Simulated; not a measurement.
# MoS₂: electron bands

A single layer of MoS₂ with a hexagonal cell, 3.1 Å from its lowest to its highest nuclei, with a = 3.141 Å in the plane. These bands were computed with PBEsol (a plane-wave cutoff of 300 eV and 10 × 10 × 1 k-points). Zero is the top of the valence band.

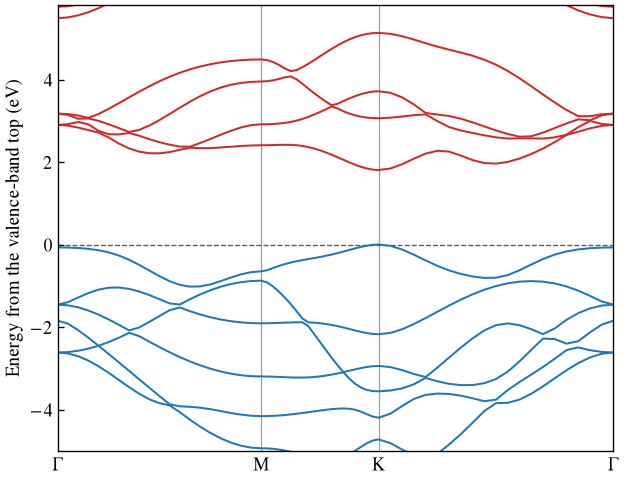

Both band edges lie at K on this path. The smallest gap on the path, 1.81 eV, is a vertical one to within 0.01 eV. PBEsol as a rule gives too small a gap, so the measured one is probably larger. The run leaves out spin–orbit coupling, which splits some of these bands by up to a few tenths of an eV.

| point | highest filled (eV) | lowest empty (eV) | difference (eV) |
| --- | --- | --- | --- |
| Γ | −0.07 | 2.90 | 2.97 |
| M | −0.65 | 2.41 | 3.06 |
| K | 0.00 | 1.81 | 1.81 |

Run time: 38 s on 4 threads of Intel Xeon at 2.50GHz (Skylake/Cascade Lake), shared host (SCF, optical response and bands, PBEsol, MoS2, 3 atoms, k-mesh 10×10×1, cutoff 300 eV, dense mesh 21×21×1).
